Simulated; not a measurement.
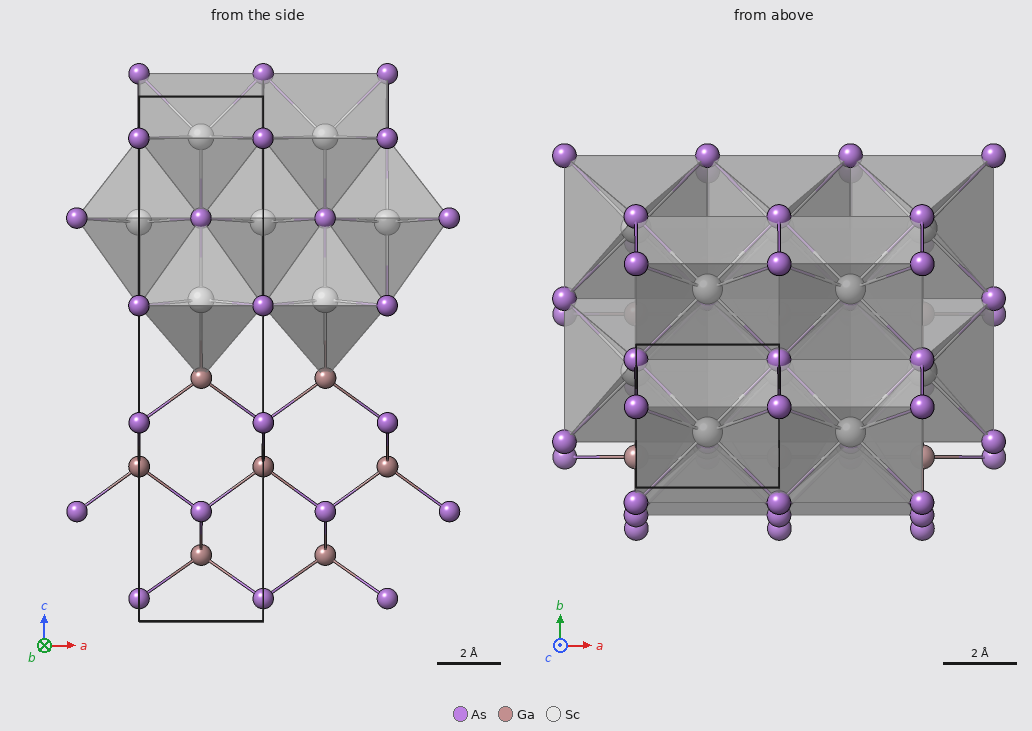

A polyhedral picture of a periodic stack of two materials, seen from the side and from above; the box is the simulation cell in a reduced setting, and 2×2 cells are drawn in the plane (a layer on the cell's face shows at both ends).

Question: Give the two components and their Miller indices.

Answer: GaAs (1 0 0) (F-43m, 6 atoms) and ScAs (1 0 0) (Fm-3m, 6 atoms).

Question: Give the in-plane cell and the period of the stack.

Answer: The in-plane vectors are 3.96 and 3.96 Å long, those of GaAs, to which ScAs is strained; the stack repeats after 16.7 Å.

The atoms and the stacking vector were relaxed with DFT LDA, scalar-relativistic, plane waves, PAW, the in-plane cell held. The two parents, named as they started, are listed structures, not always the stable forms, and thin layers can change their stacking on relaxation.

Run time: the LDA cell relaxation behind this (12 atoms in its input) took 17 min of wall time on 4 threads of Intel Xeon at 2.7 GHz, with a peak memory of 1.9 GiB. The host was shared, so the time is rough. The program was a development build.
